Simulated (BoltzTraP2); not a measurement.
# SnSe₂: S against the chemical potential

SnSe₂ (space group P3̄m1, No. 164), with a = 3.811 Å and c = 6.136 Å. Bands from the unnamed code with r²SCAN, interpolated and summed by BoltzTraP2 with a constant relaxation time.

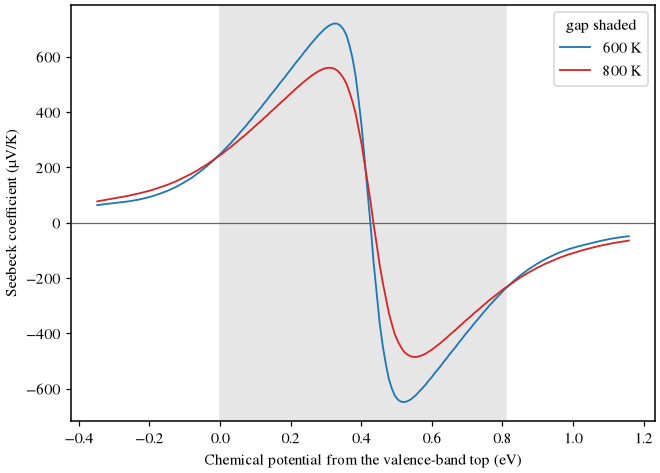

At 600 K S reaches 720 µV/K on the hole side of the gap and −648 µV/K on the electron side. It passes through zero at 0.43 eV, where the parts of holes and electrons cancel, close to the middle of the gap. The rule of Goldsmid and Sharp, E_g ≈ 2e|S|T at the largest |S|, gives 0.86 eV; the gap of these bands is 0.81 eV. r²SCAN tends to make gaps too small, and the peaks with them. The bands have no spin–orbit coupling, which in a crystal with Sn shifts and splits the band edges somewhat.

Unless a measurement is named, the values are calculated.

Wall times in the study that this comes from, which may hold more runs than are used here (r2SCAN, SnSe2, 3 atoms), all on 4 threads of Arm Neoverse V1, shared host:

| program | run | k-mesh | cutoff | dense mesh | wall time |
| --- | --- | --- | --- | --- | --- |
| unnamed code | SCF | 9×9×6 | 500 eV | – | 5.6 s |
| unnamed code | SCF, dense-mesh levels and bands, from a saved state | 9×9×6 | 500 eV | 18×18×8 | 15 s |
| BoltzTraP2 | BoltzTraP2 interpolation and integration | – | – | 18×18×8 | 4.9 s |
